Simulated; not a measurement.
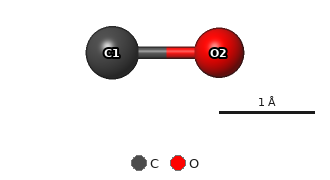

*The structure as given in the input (ball-and-stick view, seen on its broad side; atoms are numbered from 1 in the order of the input).*

**Geometry relaxation, with input and output: CO**

- system: CO
- method: RKS PBE0-D4/def2-TZVP

Figures and captions count atoms from 1; the log counts them from 0 in places.

### Input
```yaml
crystal:
  periodic: [false, false, false]
  atoms:
    - {symbol: C, position_ang: [0.780766, 0.383279, -3.088999]}
    - {symbol: O, position_ang: [-0.045239, 0.084094, -2.388336]}
basis:
  gaussian: {orbitals: def2-TZVP}
hamiltonian: {xc: pbe0, dispersion: d4}
relax: {f_tol: 0.005, max_steps: 200}
```

Run on 2 threads of Arm Neoverse V1, 23 GiB of memory available, shared host.

Command:
```bash
dft run in.yaml --threads 2 --pin off --events-out ev --progress --plain --max-ram 5222MiB
```

### What the program printed
```
Functional definition: PBE0
  name "PBE0"
  cite "Adamo & Barone, J. Chem. Phys. 110, 6158 (1999) doi:10.1063/1.478522"
  cite "Perdew, Burke & Ernzerhof, Phys. Rev. Lett. 77, 3865 (1996) doi:10.1103/PhysRevLett.77.3865"
  parent pbe
  parameter a = 0.25
  parameter kappa = 0.804
  parameter beta = 0.06672455060314922
  exchange = (1 - a)*pbe_x(kappa = kappa, mu = beta*pi^2/3) + a*exact_x
  correlation = pbe_c(beta = beta)
331 factors; their error is unknown
mean field evaluation 1: about -3079.5649 eV, gradient 3.2e1 eV
mean field evaluation 2: about -3075.8046 eV, gradient 5.7e1 eV
mean field evaluation 4: about -3081.1592 eV, gradient 6.3e-1 eV
mean field evaluation 8: about -3081.1718 eV, gradient 1.5e-1 eV
mean field -3081.17183806 eV, -113.2309765553 hartree, gradient 2.3e-5 eV, S^2 0.000000; 0 other end points of the search recorded, 0 dependent functions left out
the calculation of the forces begins
reference -3081.17185401 eV, -113.2309771414 hartree; 7, 7 occupied and 55, 55 virtual orbitals, 331 factors
relax step   1: F+E_penalty+E_count = -3081.18043764 eV  Δ(F+E_penalty+E_count) = +0.000e0 eV  max|allowed force component| = 3.009e-2 eV/Å  Δτ_max = 0.0000 Å  (23 SCF iters, accepted)
these checks for a lower state are left out or cut short: starts, cluster_reference, orbital_swaps, neighbouring_geometries, increment
331 factors; their error is unknown
mean field evaluation 16: about -3081.1600 eV, gradient 1.5e-1 eV
mean field -3081.17184466 eV, -113.2309767980 hartree, gradient 1.9e-5 eV, S^2 0.000000; 0 other end points of the search recorded, 0 dependent functions left out
the calculation of the forces begins
reference -3081.17186061 eV, -113.2309773841 hartree; 7, 7 occupied and 55, 55 virtual orbitals, 331 factors
relax step   2: F+E_penalty+E_count = -3081.18044427 eV  Δ(F+E_penalty+E_count) = -6.629e-6 eV  max|allowed force component| = 5.231e-4 eV/Å  Δτ_max = 0.0002 Å  (28 SCF iters, accepted)
331 factors; their error is unknown
mean field evaluation 32: about -3075.8173 eV, gradient 5.7e1 eV
mean field -3081.17184466 eV, -113.2309767980 hartree, gradient 1.9e-5 eV, S^2 0.000000; 1 other end points of the search recorded, 0 dependent functions left out
the calculation of the forces begins
reference -3081.17186061 eV, -113.2309773841 hartree; 7, 7 occupied and 55, 55 virtual orbitals, 331 factors
Total energy: -3081.18046022 eV, -113.2312934138 hartree
Atom 0 at     0.780645     0.383235    -3.088896 Å, force     0.000523     0.000189    -0.000444 eV/Å
Atom 1 at    -0.045118     0.084138    -2.388439 Å, force    -0.000523    -0.000189     0.000444 eV/Å
Dipole moment:    -0.019553    -0.007082     0.016586 e Å
```

### Trajectory as extended XYZ (Å, eV, eV/Å), 2 frames, from step=1 to step=2
```
2
Properties=species:S:1:pos:R:3:forces:R:3 step=1 energy=-3081.18044
C     0.7808    0.3833   -3.0890   -0.0301  -0.0109   0.0255
O    -0.0452    0.0841   -2.3883    0.0301   0.0109  -0.0255
2
Properties=species:S:1:pos:R:3:forces:R:3 step=2 energy=-3081.18044
C     0.7806    0.3832   -3.0889    0.0005   0.0002  -0.0004
O    -0.0451    0.0841   -2.3884   -0.0005  -0.0002   0.0004
```

### Results in brief

- outcome: converged
- total energy: −3081.1805 eV
- mean-field energy: −3081.1719 eV
- dispersion energy: −0.0086 eV
- SCF solution under orbital rotations: stable
- largest force (length of the vector) at the end: 0.001 eV/Å
- dipole moment: 0.13 D
- wall time: 0.95 s (CPU time 1.6 s)
- peak memory: 0.39 GiB
